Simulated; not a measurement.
**WSi₂: geometry relaxation**

WSi₂ (I4/mmm, 3 atoms in the cell), computed with DFT r2SCAN, scalar-relativistic, plane waves, PAW, no spin polarisation.

The structure derives from an entry of the Crystallography Open Database. Figures and captions count atoms from 1; the log counts them from 0 in places.

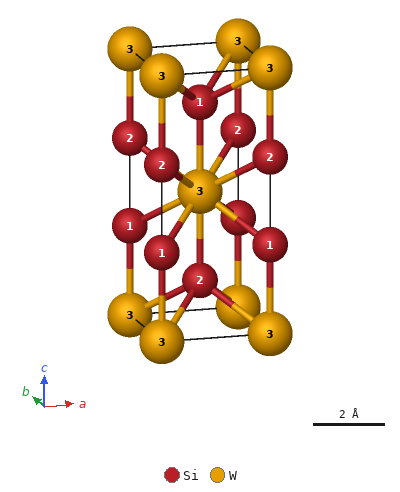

The starting structure (ball-and-stick view of the cell 2 times as large as that of the calculation, set on its symmetry axes, seen slightly off an axis; atoms are numbered from 1 in the order of the input). An atom can appear more than once, as a periodic image.

Input file:
```yaml
crystal:
  lattice:
    - [-1.6057703457, 1.6057703457, 3.9020486551]
    - [1.6057703457, -1.6057703457, 3.9020486551]
    - [1.6057703457, 1.6057703457, -3.9020486551]
  atoms:
    - { symbol: Si, position: [0.3348424494, 0.3348424494, 0.0] }
    - { symbol: Si, position: [0.6651575506, 0.6651575506, 0.0] }
    - { symbol: W, position: [0.0, 0.0, 0.0] }
basis:
  ecutwfc: 500
  ecutrho_ratio: 4
kpoints:
  mp_grid: { grid: [14, 14, 14] }
hamiltonian:
  xc: r2scan
scf:
  occupations: { method: gaussian, width: 0.05 }
output:
  forces: true
  stress: true
  eigenvalues: true
relax:
  f_tol: 0.001
  max_steps: 40
```

Run on 4 threads of Arm Neoverse V2, 24 GiB of memory available, shared host.

Launched with:
```bash
dft run input.yaml --threads 4 --pin off --max-ram 7168MiB --backend cpu --events-out ev --progress --plain --runs-dir out
```

Log:
```
Warning: output.stress: scf.convergence.dr2_threshold = 1e-9 eV (the default of a walk held to its f_tol) is looser than the 3e-10 eV advised for a printed stress (1e-10 eV for each atom of the cell: 3). What an SCF threshold leaves in a stress goes as its square root, and in the free energy as the threshold itself, and one threshold admits the most on a small cell: of the crystals measured, under no hybrid functional and no lock of the moments, on runs that ended without the residual-converged pass, on stresses that held no estimate of that error, the worst erred by over 100 MPa in a component at 1e-7 eV an atom and by under 5 at 1e-10. Every solve of this run answers to scf.convergence.dr2_threshold, and the tensor of one is reported: a single SCF on the reported geometry and on this run's grids (its basis.xc_grid and basis.ecutrho_ratio typed), with scf.convergence.dr2_threshold at 3e-10 eV or tighter, prints it and tightens no other solve. Else set scf.convergence.dr2_threshold to 3e-10 eV or tighter. The threshold is an SCF's pass mark: one that does not reach it within its budget of iterations ends unconverged, or closes short of it on a stop that the run arms, and scf.convergence.dr2_threshold's page says what that costs each kind of run
Engine: dft, aarch64-unknown-linux-gnu
Pseudopotentials: kind: paw
Pseudopotential: Si, paw, valence charge 4, recommended cutoff 500 eV (meta_gga), Si.paw
Pseudopotential: W, paw, valence charge 14, recommended cutoff 500 eV (meta_gga), W.paw
Functional definition: r2SCAN
  parameter k0 = 0.174
  parameter k1 = 0.065
  parameter a1 = 4.9479
  exchange = r2scan_x(k0 = k0, k1 = k1, a1 = a1)
  correlation = r2scan_c
Crystal: 3 atoms, lattice volume = 40.246 Å³
Basis set: ecut = 500 eV, 1023 PW (Γ), exchange–correlation on 144×144×144 points (64 copies of the dense FFT grid, shifted against one another)
Bands: 15, of which v1, the nominal top of the filled ones, is band 11 counted from 1 (10 counted from 0)
Symmetry: 16 space group operations
Space group: I4/mmm (ITA 139), of the structure as read, at distance tolerance 3.4e-5 Å
k-points: 244 of 2744
Non-local potential: Si, projectors of the file, l = 0: 2, l = 1: 2, l = 2: 2
Non-local potential: W, projectors of the file, l = 0: 3, l = 1: 2, l = 2: 2, l = 3: 1
PAW form: soft (Blöchl's): semilocal exchange-correlation on the pseudo side does not see the compensation charge
PAW frozen core: Si, regenerated for the run's functional (the file was generated under x = pbe(κ = 0.804, μ = 0.2195149727645171), c = pbe(β = 0.06672455060314922))
PAW frozen core: W, regenerated for the run's functional (the file was generated under x = pbe(κ = 0.804, μ = 0.2195149727645171), c = pbe(β = 0.06672455060314922))
PAW one-centre angular grid: Si, 302 points (default); XC on 160 Gauss nodes
PAW one-centre angular grid: W, 590 points (default); XC on 160 Gauss nodes
Initial density: superposition of atomic densities (neutral atoms: chi_scale 0, normalization atom), corrected by the library's trained network
Initial wavefunctions: pseudopotential atomic-orbital guess
Functional: x = r2scan, c = r2scan; τ floored in thin density (d = 2e-4 eV/Å³)
SCF iter   1: F=—  HF=-11676.315572 eV  |F-HF|=—  |Δ(HF+E_count)|=         —  Δρ=9.58e-3  dr2=5.50e-2  dr2_τ=8.60e-2  ethr=1.77e-3  ⟨swp⟩=5.9  Hψ=21857  notcnv=0
preconditioner: auto → none  [insulator: Δε(μ)=0.108 eV  Ē_g=8.649 eV  σ=0.050 eV  W_gap=0.73  n_scr=10 (ndim 8)  ℏωp=21.9 eV  f_vac=0.000  D(μ)=0.11/eV (n_scr^D=0)  ε∞_Penn≈7.4]
SCF iter   2: F=—  HF=-11676.376638 eV  |F-HF|=—  |Δ(HF+E_count)|=   6.11e-2  Δρ=7.16e-3  dr2=4.02e-2  dr2_τ=5.12e-3  ethr=2.50e-4  ⟨swp⟩=2.6  Hψ=8462  notcnv=0  defer=6
SCF iter   3: F=—  HF=-11676.368258 eV  |F-HF|=—  |Δ(HF+E_count)|=   8.38e-3  Δρ=2.99e-3  dr2=1.86e-3  dr2_τ=1.31e-4  ethr=1.83e-4  ⟨swp⟩=2.2  Hψ=5918  notcnv=0  defer=6
SCF iter   4: F=—  HF=-11676.369117 eV  |F-HF|=—  |Δ(HF+E_count)|=   8.59e-4  Δρ=4.25e-4  dr2=7.49e-5  dr2_τ=2.18e-5  ethr=8.46e-6  ⟨swp⟩=2.6  Hψ=6485  notcnv=0  defer=6
SCF iter   5: F=—  HF=-11676.369106 eV  |F-HF|=—  |Δ(HF+E_count)|=   1.12e-5  Δρ=1.16e-4  dr2=4.03e-6  dr2_τ=6.31e-7  ethr=3.41e-7  ⟨swp⟩=2.2  Hψ=5327  notcnv=0  defer=6
SCF iter   6: F=—  HF=-11676.369106 eV  |F-HF|=—  |Δ(HF+E_count)|=   5.39e-8  Δρ=4.25e-5  dr2=5.82e-7  dr2_τ=4.81e-8  ethr=1.83e-8  ⟨swp⟩=2.4  Hψ=6056  notcnv=0  defer=6
SCF iter   7: F=-11676.369106 eV  HF=-11676.369106 eV  |F-HF|=1.85e-8  |Δ(HF+E_count)|=   4.01e-7  Δρ=8.06e-6  dr2=1.62e-8  dr2_τ=9.79e-10  ethr=4.55e-10  ⟨swp⟩=6.1  Hψ=18005  notcnv=0
SCF 1 converged in 7 iterations: F = -11676.369106 eV  dr2 = 1.62e-8
  greatest PAW one-centre occupation: 0.999 electrons in one spin orbital (limit 2), on the W atom at site 2 (counted from 0), in its partial waves of l = 0
relax step   1: F+E_penalty+E_count = -11676.36910600 eV  Δ(F+E_penalty+E_count) = +0.000e0 eV  max|allowed force component| = 2.951e-3 eV/Å  Δτ_max = 0.0000 Å  (7 SCF iters, dr2 threshold 1.00e-7 eV, accepted)
Initial density: handed on by an earlier stage of this run
Initial wavefunctions: those handed on with the density
iter 1 solved again at ethr=2.55e-10 eV; its pass at ethr=3.10e-3 eV (dr2=5.61e-8 eV) is discarded
SCF iter   1: F=—  HF=-11676.369106 eV  |F-HF|=—  |Δ(HF+E_count)|=         —  Δρ=1.27e-5  dr2=5.45e-8  dr2_τ=1.05e-8  ethr=2.55e-10  ⟨swp⟩=2.0  Hψ=14452  notcnv=0
preconditioner: auto → none  [insulator: Δε(μ)=0.106 eV  Ē_g=8.676 eV  σ=0.050 eV  W_gap=0.65  n_scr=10 (ndim 8)  ℏωp=21.9 eV  f_vac=0.000  D(μ)=0.10/eV (n_scr^D=0)  ε∞_Penn≈7.4]
SCF iter   2: F=—  HF=-11676.369106 eV  |F-HF|=—  |Δ(HF+E_count)|=   1.56e-8  Δρ=6.87e-6  dr2=1.06e-8  dr2_τ=4.80e-10  ethr=2.48e-10  ⟨swp⟩=2.0  Hψ=5202  notcnv=0
SCF iter   3: F=—  HF=-11676.369106 eV  |F-HF|=—  |Δ(HF+E_count)|=   8.02e-9  Δρ=4.00e-6  dr2=5.54e-9  dr2_τ=7.40e-10  ethr=4.80e-11  ⟨swp⟩=2.0  Hψ=5361  notcnv=0
SCF iter   4: F=-11676.369106 eV  HF=-11676.369106 eV  |F-HF|=4.17e-10  |Δ(HF+E_count)|=   1.98e-9  Δρ=1.53e-6  dr2=6.27e-10  dr2_τ=7.13e-11  ethr=4.55e-12  ⟨swp⟩=3.2  Hψ=15080  notcnv=0
SCF 2 converged in 4 iterations: F = -11676.369106 eV  dr2 = 6.27e-10
relax step   2: F+E_penalty+E_count = -11676.36910642 eV  Δ(F+E_penalty+E_count) = -4.185e-7 eV  max|allowed force component| = 3.278e-4 eV/Å  Δτ_max = 0.0001 Å  (4 SCF iters, accepted)
iter 1 solved again at ethr=2.86e-12 eV; its pass at ethr=3.10e-3 eV (dr2=6.28e-10 eV) is discarded
SCF iter   1: F=—  HF=-11676.369106 eV  |F-HF|=—  |Δ(HF+E_count)|=         —  Δρ=1.53e-6  dr2=6.28e-10  dr2_τ=7.14e-11  ethr=2.86e-12  ⟨swp⟩=1.1  Hψ=19178  notcnv=0
SCF iter   2: F=-11676.369106 eV  HF=-11676.369106 eV  |F-HF|=4.55e-11  |Δ(HF+E_count)|=  5.29e-10  Δρ=9.42e-7  dr2=3.29e-10  dr2_τ=4.82e-11  ethr=2.85e-12  ⟨swp⟩=4.8  Hψ=12140  notcnv=0
SCF 3 converged in 2 iterations: F = -11676.369106 eV  dr2 = 3.29e-10
```

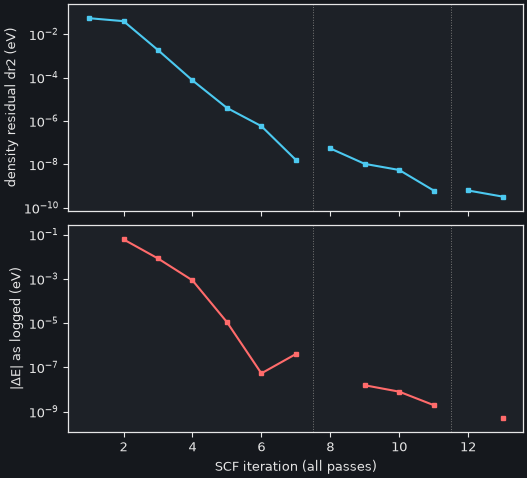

Convergence of the self-consistent field: density residual dr2 and size of the energy change against the SCF iteration. Dotted lines part the SCF passes that the log prints in full.

```
SCF converged after 2 iterations
Free energy (F): -11676.369106 eV
Harris-Foulkes:  -11676.369106 eV  (|F-HF|=4.55e-11)
Internal energy: -11676.368975 eV  (E = F + TS)
E sigma→0 (E₀):  -11676.369041 eV
Entropy (-TS):   -0.000131 eV (-0.044 meV/atom)
Fermi energy:    16.821412 eV
--- Per-component energies (eV) ---
  E_band       = -94.661031
  E_kinetic    = 542.739964
  E_local      = -943.471672  (includes V_loc(G=0)·N_el)
  E_nonlocal   = 49.255217
  E_hartree    = 372.467729
  E_xc         = -356.792549
  E_vxc        = -367.140700  (∫ρ·V_xc dr)
  E_paw        = -9632.569125  (= ΣΔE_a)
  E_vpaw       = -139.020294  (= ΣTr[D̂ρ^β])
  E_aug_tail   = -0.000047  (compensation charges beyond the density's cutoff)
  E_vtau       = 18.041577  (kinetic-family band-sum trace: ∫τ·v_τ [+ j·A + Jᵃ·Aᵃ] dr)
  E_ewald      = -1707.257677
  E_core_change = -0.740815  (= ΣΔE_core)
  E_smearing   = -0.000131  (= −TS)
  E_closure    = 0.000000  (closes the sum)
  Σ components = -11676.369106   (vs F -11676.369106, Δ=0.00e0)
--- Forces (eV/Å), atoms counted from 1 ---
  atom   1  Si     0.00000000     0.00000000     0.00034256
  atom   2  Si    -0.00000000     0.00000000    -0.00034256
  atom   3  W      0.00000000    -0.00000000    -0.00000000
  max |Σ_I F_I| component: 1.39e-17 eV/Å
--- Stress (GPa, compression-positive) ---
       -0.002962       0.000000       0.000000
        0.000000      -0.002962       0.000000
       -0.000000       0.000000       0.011610
  P = ⅓ Tr σ = 0.0019 GPa (0.019 kbar)
--- Band table (eV; the first three rows and the last of 244) ---
  k-point 0: bands = ["-58.8657", "-22.5437", "-22.5113", "-22.5113", "1.9147", "9.5433", "12.9778", "13.3888", "13.7437", "13.7437", "17.3896", "19.8462", "19.9466", "19.9971", "19.9971"]
  k-point 1: bands = ["-58.8648", "-22.5414", "-22.5229", "-22.5214", "2.0901", "9.6998", "12.4113", "13.3073", "13.4169", "14.3209", "16.5497", "19.6133", "20.1383", "20.1953", "20.4532"]
  k-point 2: bands = ["-58.8624", "-22.5546", "-22.5495", "-22.5350", "2.6034", "10.1171", "11.7394", "12.3669", "13.5151", "14.8625", "14.9758", "19.4834", "20.4769", "20.5547", "21.2036"]
  k-point 243: bands = ["-58.8655", "-22.5647", "-22.5128", "-22.5128", "4.3561", "5.1271", "12.8203", "14.1220", "15.8441", "15.8441", "16.2596", "16.2596", "17.5810", "21.7270", "22.3821"]
--- Relaxed structure (2 steps of the walk, 2 accepted, 0 SCFs on fresh bases) ---
  F+E_penalty+E_count = -11676.36910642 eV   max|allowed force component| = 3.278e-4 eV/Å
  atoms:
    - { symbol: Si, position: [0.3348579688051648, 0.3348579688051648, -3.7480646546542534e-35] }
    - { symbol: Si, position: [0.6651420311948354, 0.6651420311948354, 1.4992258618617013e-35] }
    - { symbol: W, position: [1.1577275045298678e-21, 1.1577275045298303e-21, 2.2488387927925518e-35] }
```

Trajectory as extended XYZ (Å, eV, eV/Å), 2 frames, from step=1 to step=2:
```
3
Lattice="-1.6058 1.6058 3.9020 1.6058 -1.6058 3.9020 1.6058 1.6058 -3.9020" Properties=species:S:1:pos:R:3:forces:R:3 step=1 energy=-11676.36911
Si    0.0000    0.0000    2.6131    0.0000   0.0000   0.0030
Si    0.0000    0.0000    5.1910    0.0000   0.0000  -0.0030
W     0.0000    0.0000    0.0000    0.0000   0.0000   0.0000
3
Lattice="-1.6058 1.6058 3.9020 1.6058 -1.6058 3.9020 1.6058 1.6058 -3.9020" Properties=species:S:1:pos:R:3:forces:R:3 step=2 energy=-11676.36911
Si    0.0000    0.0000    2.6133    0.0000   0.0000   0.0003
Si    0.0000    0.0000    5.1908    0.0000   0.0000  -0.0003
W     0.0000    0.0000    0.0000    0.0000   0.0000   0.0000
```

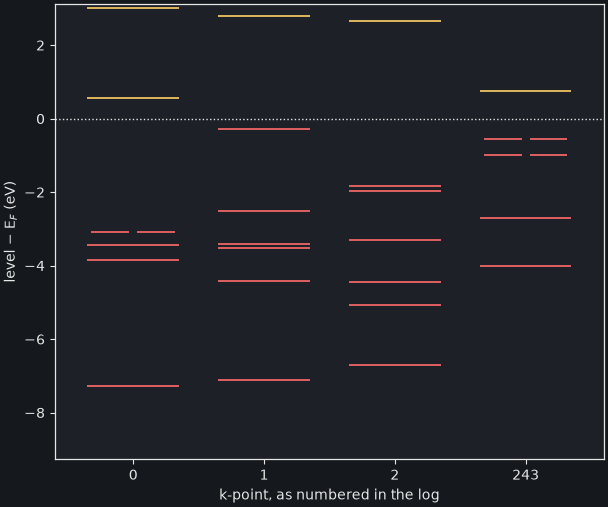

Kohn–Sham levels near the Fermi level (dotted) at the few k-points that the log prints; levels within 0.02 eV of each other stand side by side. The system is metallic on the full mesh.

Key numbers:

```tsv
quantity	value
outcome	converged
space group (tolerance 0.01 Å)	I4/mmm (139)
electrons treated	22
free energy	−11676.3691 eV
Fermi energy	16.821 eV
gap on the k-point mesh	none (metallic)
pressure	0.00 GPa
final volume	40.25 Å³
largest force (length of the vector) at the end	under 0.001 eV/Å
final cell	a = 4.515 Å, b = 4.515 Å, c = 4.515 Å, α = 138.33°, β = 138.33°, γ = 60.40°
wall time	15 s (CPU time 59 s)
peak memory	0.69 GiB
```

Remarks:

The program warns: the SCF threshold is looser than advised for the printed stress. Spin–orbit coupling is left out, which matters for W.
